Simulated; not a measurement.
# Bands of CsBr along high-symmetry lines

CsBr in the cubic space group Pm3̄m; a = 4.286 Å. The plot shows bands computed with PBE (a plane-wave cutoff of 420 eV and 5 × 5 × 5 k-points). Dots are the computed points. Zero is the top of the valence band.

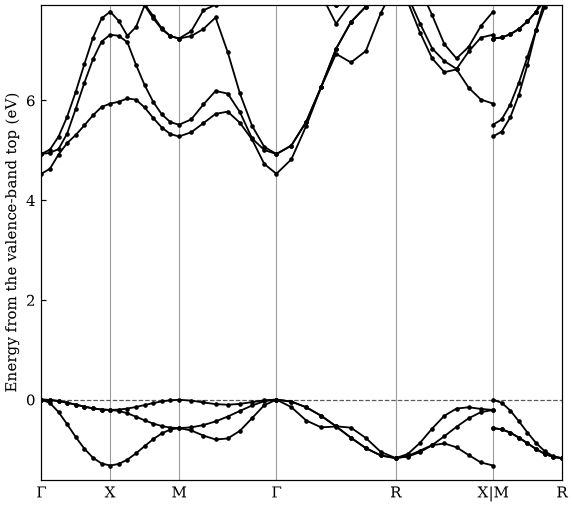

Both band edges lie at Γ on this path. The gap is 4.53 eV and direct on this path, to within 0.01 eV. Another maximum, at M, lies only 4 meV lower. The uppermost set of filled bands, three in number, spans 1.3 eV on these lines. Gaps from PBE tend to fall short of measured ones, often by a third or more. The run leaves out spin–orbit coupling, which splits some of these bands by up to a few tenths of an eV.

| point | highest filled (eV) | lowest empty (eV) | difference (eV) |
| --- | --- | --- | --- |
| Γ | 0.00 | 4.53 | 4.53 |
| X | −0.21 | 5.94 | 6.14 |
| M | 0.00 | 5.28 | 5.28 |
| R | −1.17 | 8.34 | 9.51 |

Some of these levels lie outside the frame of the plot.

Cost of the run (SCF and bands, PBE, CsBr, 2 atoms, k-mesh 5×5×5, cutoff 420 eV): 1.1 s of wall time on 4 threads of Arm Neoverse N1, shared host.
